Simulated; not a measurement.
**Single-point calculation of WSi2**

System: WSi2 (12 atoms in the cell).
Method: DFT, PBEsol, plane waves, PAW, no spin polarisation.

The structure derives from an entry of the Crystallography Open Database. Figures and captions count atoms from 1; the log counts them from 0 in places.

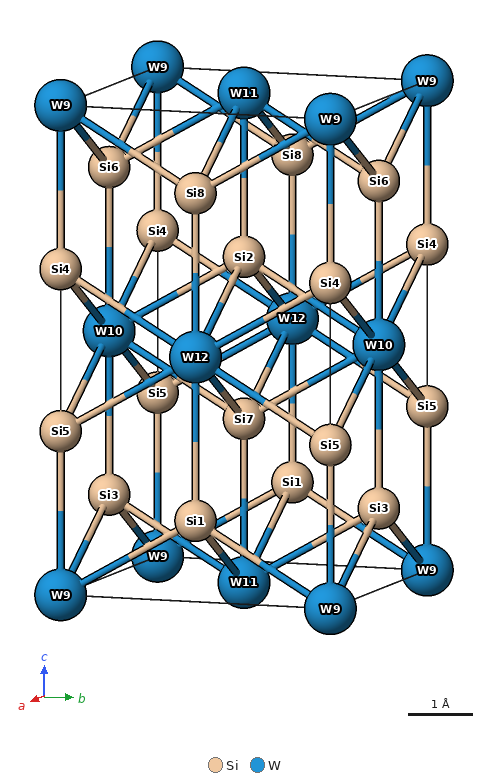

The structure (ball-and-stick view of the cell of the calculation, seen slightly off an axis; atoms are numbered from 1 in the order of the input). An atom can appear more than once, as a periodic image.

### Input
```yaml
crystal:
  lattice:
    - [3.2024995622, -3.2024995622, 0.0]
    - [-3.2024995622, -3.2024995622, 0.0]
    - [0.0, 0.0, -7.8157325289]
  atoms:
    - { symbol: Si, position: [0.0, 0.5, 0.165501055] }
    - { symbol: Si, position: [0.5, 0.5, 0.665501055] }
    - { symbol: Si, position: [0.5, 1.0, 0.165501055] }
    - { symbol: Si, position: [0.0, 1.0, 0.665501055] }
    - { symbol: Si, position: [0.0, 0.0, 0.334498945] }
    - { symbol: Si, position: [0.5, 0.0, 0.834498945] }
    - { symbol: Si, position: [0.5, 0.5, 0.334498945] }
    - { symbol: Si, position: [0.0, 0.5, 0.834498945] }
    - { symbol: W, position: [0.0, 0.0, 0.0] }
    - { symbol: W, position: [0.5, 0.0, 0.5] }
    - { symbol: W, position: [0.5, 0.5, 0.0] }
    - { symbol: W, position: [0.0, 0.5, 0.5] }
basis:
  ecutwfc: 420
  xc_grid: 3
kpoints:
  mp_grid: { grid: [8, 8, 4] }
hamiltonian:
  xc: pbesol
scf:
  occupations: { method: gaussian, width: 0.1 }
output:
  forces: true
  eigenvalues: true
  stress: true
```

Hardware: 2 threads of AMD EPYC (Zen 5), 32 GiB of memory available, shared host.

Run as:
```bash
dft run input.yaml --threads 2 --pin off --max-ram 5120MiB --backend cpu --events-out ev --progress --plain --runs-dir out
```

### What the program printed
```
Engine: dft, x86_64-unknown-linux-gnu
Pseudopotentials: kind: paw
Pseudopotential: Si, paw, valence charge 4, recommended cutoff 420 eV (normal), Si.paw
Pseudopotential: W, paw, valence charge 14, recommended cutoff 420 eV (normal), W.paw
Functional definition: PBEsol
  exchange = pbesol_x
  correlation = pbesol_c
Crystal: 12 atoms, lattice volume = 160.316 Å³
Basis set: ecut = 420 eV, 3099 PW (Γ), exchange–correlation on 96×96×162 points (27 copies of the dense FFT grid, shifted against one another)
Bands: 56, of which v1, the nominal top of the filled ones, is band 44 counted from 1 (43 counted from 0)
Symmetry: 64 space group operations
Space group: I4/mmm (ITA 139), of the structure as read, at distance tolerance 5.4e-5 Å
k-points: 45 of 256
Non-local potential: Si, projectors of the file, l = 0: 2, l = 1: 2, l = 2: 2
Non-local potential: W, projectors of the file, l = 0: 3, l = 1: 2, l = 2: 2, l = 3: 1
PAW form: soft (Blöchl's): semilocal exchange-correlation on the pseudo side does not see the compensation charge
PAW frozen core: Si, regenerated for the run's functional, and the local potential with it (the file was generated under x = pbe(κ = 0.804, μ = 0.2195149727645171), c = pbe(β = 0.06672455060314922))
PAW frozen core: W, regenerated for the run's functional, and the local potential with it (the file was generated under x = pbe(κ = 0.804, μ = 0.2195149727645171), c = pbe(β = 0.06672455060314922))
PAW one-centre angular grid: Si, 110 points (default); XC on 64 Gauss nodes
PAW one-centre angular grid: W, 590 points (default); XC on 64 Gauss nodes
Initial density: superposition of atomic densities (neutral atoms: chi_scale 0, normalization atom), corrected by the library's trained network
Initial wavefunctions: pseudopotential atomic-orbital guess
Functional: x = pbesol(κ = 0.804, μ = 0.12345679012345678), c = pbesol(β = 0.046)
SCF iter   1: F=—  HF=-46003.593336 eV  |F-HF|=—  |Δ(HF+E_count)|=         —  Δρ=4.55e-3  dr2=2.90e-2  ethr=1.77e-3  ⟨swp⟩=7.3  Hψ=10942  notcnv=0  defer=1
preconditioner: auto → Kerker (q_TF=auto, 2.469 Å⁻¹)  [metal: Δε(μ)=0.087 eV  Ē_g=7.646 eV  σ=0.100 eV  W_gap=0.43  n_scr=38 (ndim 8)  ℏωp=21.9 eV  f_vac=0.000  D(μ)=1.18/eV (n_scr^D=2)]
SCF iter   2: F=—  HF=-46003.588504 eV  |F-HF|=—  |Δ(HF+E_count)|=   4.83e-3  Δρ=2.29e-3  dr2=4.08e-3  ethr=3.29e-5  ⟨swp⟩=2.1  Hψ=3512  notcnv=0  defer=2
SCF iter   3: F=—  HF=-46003.588293 eV  |F-HF|=—  |Δ(HF+E_count)|=   2.11e-4  Δρ=7.42e-4  dr2=5.14e-4  ethr=4.64e-6  ⟨swp⟩=2.3  Hψ=3411  notcnv=0  defer=2
SCF iter   4: F=—  HF=-46003.588211 eV  |F-HF|=—  |Δ(HF+E_count)|=   8.22e-5  Δρ=7.03e-5  dr2=7.45e-6  ethr=5.84e-7  ⟨swp⟩=2.1  Hψ=3333  notcnv=0  defer=2
SCF iter   5: F=—  HF=-46003.588221 eV  |F-HF|=—  |Δ(HF+E_count)|=   9.93e-6  Δρ=1.17e-5  dr2=1.59e-7  ethr=8.47e-9  ⟨swp⟩=2.0  Hψ=3514  notcnv=0  defer=2
SCF iter   6: F=-46003.588221 eV  HF=-46003.588221 eV  |F-HF|=5.09e-9  |Δ(HF+E_count)|=   1.98e-8  Δρ=1.90e-6  dr2=7.58e-9  ethr=1.14e-10  ⟨swp⟩=9.8  Hψ=10670  notcnv=0
SCF 1 converged in 6 iterations: F = -46003.588221 eV  dr2 = 7.58e-9
  greatest PAW one-centre occupation: 1.000 electrons in one spin orbital (limit 2), on the W atom at site 11 (counted from 0), in its partial waves of l = 0
SCF converged after 6 iterations
Free energy (F): -46003.588221 eV
Harris-Foulkes:  -46003.588221 eV  (|F-HF|=5.09e-9)
Internal energy: -46003.582255 eV  (E = F + TS)
E sigma→0 (E₀):  -46003.585238 eV
Entropy (-TS):   -0.005966 eV (-0.497 meV/atom)
Fermi energy:    16.782472 eV
--- Per-component energies (eV) ---
  E_band       = -315.682898
  E_kinetic    = 2169.759084
  E_local      = -3776.635039  (includes V_loc(G=0)·N_el)
  E_nonlocal   = 214.383889
  E_hartree    = 1482.684258
  E_xc         = -1519.515118
  E_vxc        = -1357.162619  (∫ρ·V_xc dr)
  E_paw        = -37737.341640  (= ΣΔE_a)
  E_vpaw       = -531.401980  (= ΣTr[D̂ρ^β])
  E_aug_tail   = -0.000258  (compensation charges beyond the density's cutoff)
  E_ewald      = -6838.057083
  E_core_change = 1.139654  (= ΣΔE_core)
  E_smearing   = -0.005966  (= −TS)
  E_closure    = -0.000000  (closes the sum)
  Σ components = -46003.588221   (vs F -46003.588221, Δ=0.00e0)
--- Forces (eV/Å), atoms counted from 1 ---
  atom   1  Si     0.00000000     0.00000000    -0.01042601
  atom   2  Si    -0.00000000     0.00000000    -0.01042601
  atom   3  Si     0.00000000    -0.00000000    -0.01042601
  atom   4  Si     0.00000000     0.00000000    -0.01042601
  atom   5  Si     0.00000000    -0.00000000     0.01042601
  atom   6  Si    -0.00000000     0.00000000     0.01042601
  atom   7  Si     0.00000000     0.00000000     0.01042601
  atom   8  Si     0.00000000     0.00000000     0.01042601
  atom   9  W      0.00000000     0.00000000     0.00000000
  atom  10  W     -0.00000000     0.00000000     0.00000000
  atom  11  W      0.00000000     0.00000000     0.00000000
  atom  12  W      0.00000000    -0.00000000     0.00000000
  max |Σ_I F_I| component: 8.67e-18 eV/Å
--- Stress (GPa, compression-positive) ---
       -0.038520      -0.000000       0.000000
       -0.000000      -0.038520      -0.000000
       -0.000000       0.000000       0.054535
  P = ⅓ Tr σ = -0.0075 GPa (-0.075 kbar)
--- Band table (eV; the first three rows and the last of 45) ---
  k-point 0: bands = ["-56.9218", "-56.9217", "-56.9059", "-56.9059", "-21.3942", "-21.3942", "-21.3916", "-21.3916", "-21.2507", "-21.2326", "-21.1987", "-21.1987", "-21.1974", "-21.1974", "-21.1913", "-21.1913", "2.6659", "4.9529", "5.7336", "7.2216", "7.2216", "9.7423", "9.7423", "9.8916", "10.7713", "10.7713", "11.3391", "11.3391", "11.7595", "11.7595", "12.8866", "13.0783", "13.4095", "13.5027", "13.5027", "13.9452", "13.9452", "14.1885", "15.0674", "15.0674", "15.9924", "15.9924", "16.2930", "16.2930", "17.4350", "17.6141", "19.6310", "19.6353", "19.6353", "19.6833", "19.8066", "19.8066", "19.9422", "19.9422", "19.9673", "19.9673"]
  k-point 1: bands = ["-56.9218", "-56.9217", "-56.9059", "-56.9059", "-21.3938", "-21.3938", "-21.3920", "-21.3920", "-21.2481", "-21.2353", "-21.1985", "-21.1985", "-21.1976", "-21.1976", "-21.1914", "-21.1914", "2.8451", "4.1837", "6.6742", "7.2744", "7.2744", "9.2378", "9.8556", "9.8556", "10.5188", "10.5188", "10.5624", "10.5624", "12.9033", "12.9033", "12.9533", "13.3210", "13.6574", "13.7868", "13.7868", "14.0903", "14.0903", "14.3122", "14.8721", "14.8721", "15.2085", "15.2085", "17.2459", "17.2459", "17.4602", "17.5868", "18.0264", "18.0264", "18.7805", "19.4465", "19.4465", "19.6006", "19.8066", "19.8066", "20.0154", "20.4208"]
  k-point 2: bands = ["-56.9218", "-56.9218", "-56.9059", "-56.9059", "-21.3929", "-21.3929", "-21.3929", "-21.3929", "-21.2417", "-21.2417", "-21.1980", "-21.1980", "-21.1980", "-21.1980", "-21.1914", "-21.1914", "3.3683", "3.3683", "7.3323", "7.3323", "7.9870", "7.9870", "10.1334", "10.1334", "10.1667", "10.1667", "10.1667", "10.1667", "13.1265", "13.1265", "13.7850", "13.7850", "14.3409", "14.3409", "14.3683", "14.3683", "14.3683", "14.3683", "14.5189", "14.5189", "14.5189", "14.5189", "16.9016", "16.9016", "17.5225", "17.5225", "18.4028", "18.4028", "18.4028", "18.4028", "18.4340", "18.4340", "19.8066", "19.8066", "20.4759", "20.4759"]
  k-point 44: bands = ["-56.9137", "-56.9137", "-56.9137", "-56.9137", "-21.4255", "-21.4255", "-21.4255", "-21.4255", "-21.2150", "-21.2150", "-21.2150", "-21.2150", "-21.1763", "-21.1763", "-21.1763", "-21.1763", "6.6870", "6.6870", "6.6870", "6.6870", "6.9246", "6.9246", "6.9246", "6.9246", "11.0169", "11.0169", "11.0169", "11.0169", "11.9375", "11.9375", "11.9375", "11.9375", "13.9931", "13.9931", "13.9931", "13.9931", "13.9967", "13.9967", "13.9967", "13.9967", "16.3571", "16.3571", "16.3571", "16.3571", "19.5367", "19.5367", "19.5367", "19.5367", "19.6305", "19.6305", "19.6305", "19.6305", "20.7697", "20.7697", "20.7697", "20.7697"]
```

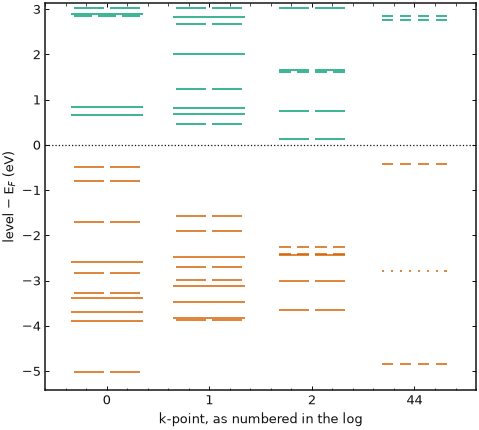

Kohn–Sham levels near the Fermi level (dotted) at the few k-points that the log prints; levels within 0.02 eV of each other stand side by side. The system is metallic on the full mesh.

### Key numbers

- outcome: converged
- space group (tolerance 0.01 Å): I4/mmm (139)
- electrons treated: 88
- free energy: −46003.5882 eV
- Fermi energy: 16.782 eV
- gap on the k-point mesh: none (metallic)
- pressure: −0.01 GPa
- largest force (length of the vector): 0.010 eV/Å
- wall time: 3.6 s (CPU time 7.1 s)
- peak memory: 0.71 GiB

### Remarks

Settings chosen away from the usual ones: basis.xc_grid set to 3. Spin–orbit coupling is left out, which matters for W.
